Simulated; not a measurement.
# Atoms in NaWO₃

NaWO₃ in the cubic space group Pm3̄m, a = 3.875 Å. The picture shows the structure after relaxing cell and atoms with PBEsol.

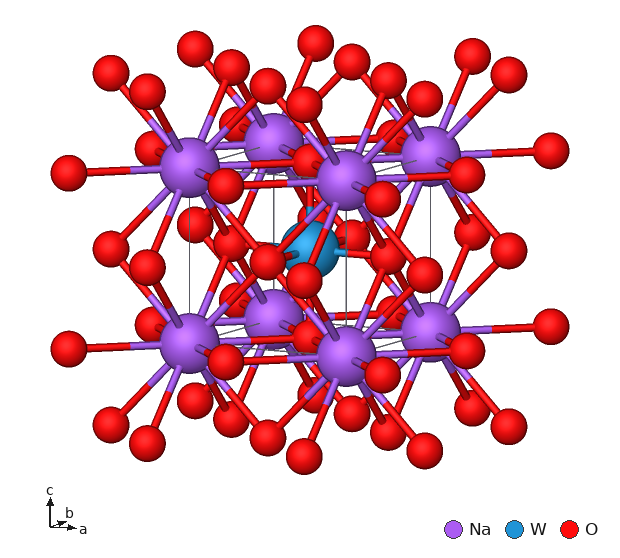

Atoms beyond the cell are drawn where they complete the neighbours of those inside.

Around each Na lie twelve O, at the corners of a regular cuboctahedron, 2.74 Å away. Each W has six O neighbours, 1.94 Å away, at the corners of a regular octahedron. The NaO₁₂ cuboctahedra share faces and corners with one another. The WO₆ octahedra share corners with one another. Each O is bound to four Na and two W. The bonds link all atoms into one three-dimensional net.

With 1 formula unit in a cell of 58.2 Å³ the density is 7.27 g/cm³.

Measured cost: 7.2 s on 4 threads of Intel Xeon 6975P-C (Granite Rapids), shared host (cell relaxation, PBEsol, NaWO3, 10 atoms, k-mesh 12×12×12, cutoff 420 eV).
